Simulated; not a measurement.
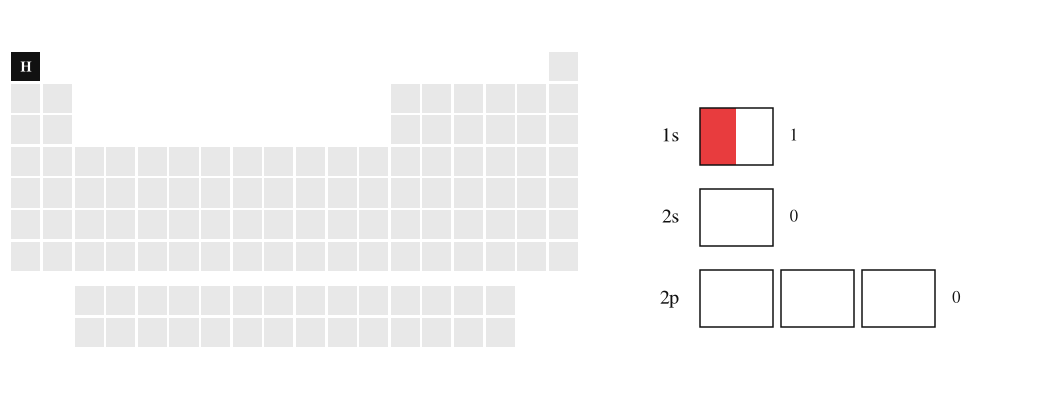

Figure 1. Left, the place of hydrogen in the periodic table; right, the outer shells as the input fills them: a box for each of the 2l + 1 orbitals, shaded by the share of the shell that is filled, with the electron count at the right.

**H: atomic calculation**

System: atomic hydrogen (H) in the configuration 1s1.
Method: Dirac Kohn-Sham, PBE, spin-unpolarised, spherical densities, finite nucleus (the in-house radial solver).

## Input file
```
Z 1
configuration 1s1 2s0 2p0
relativity Dirac
functional pbe,pbe
spin unpolarised
j_filling energy
nucleus finite rms 0.8783 fm
c 137.035999084
```

Energies in input and log are in hartree, lengths in bohr (the nuclear radius in fm).

## The program's output
```
1s1/2   1   1.0000          -0.23860181
2s1/2   1   0.0000           0.00030043
2p1/2   1   0.0000           0.00411309
2p3/2   1   0.0000           0.00411310
Etot -0.4589346046158418
Ekin 0.447266092161125
Encl -0.9446524754866652
Eh 0.28981680860652503
Exc -0.25136502989682663
err 3.022929221678333e-10
it 13
```

## Orbitals

```tsv
orbital	occupation	energy (eV)	⟨r⟩ (bohr)	outer maximum (bohr)
1s	1	−6.493	1.636	1.03
```

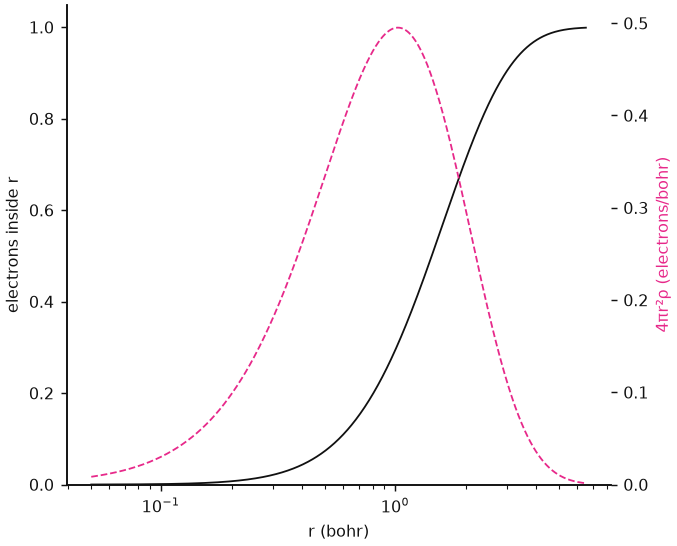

Figure 2. The number of electrons inside radius r (solid) and the radial density 4πr²ρ (dashed). The count levels off at 1 electrons. Half of them lie within 1.43 bohr, 90 % within 2.96 bohr and 99 % within 4.82 bohr. The radial density has a single maximum, so no shell boundary shows.

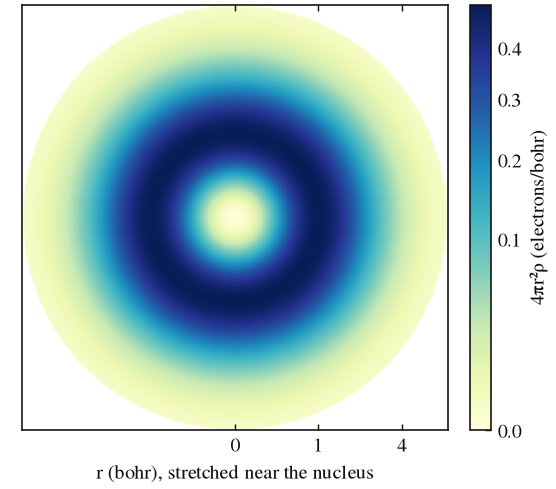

Figure 3. The radial density 4πr²ρ as a disc about the nucleus, with the radius drawn as r to the power 0.5. There is one bright ring, at r = 1.03 bohr.

## Results in brief

```
                       quantity                      value
                        outcome                  converged
                   total energy          −0.458935 hartree
                 kinetic energy           0.447266 hartree
        electron–nucleus energy          −0.944652 hartree
                 Hartree energy           0.289817 hartree
    exchange–correlation energy          −0.251365 hartree
radius at density 0.001 e/bohr³                  2.99 bohr
                 SCF iterations                         13
                       hardware  1 CPU thread, shared host
```

Timing: the run behind this took 0.04 s of wall time on one thread (processor not recorded).
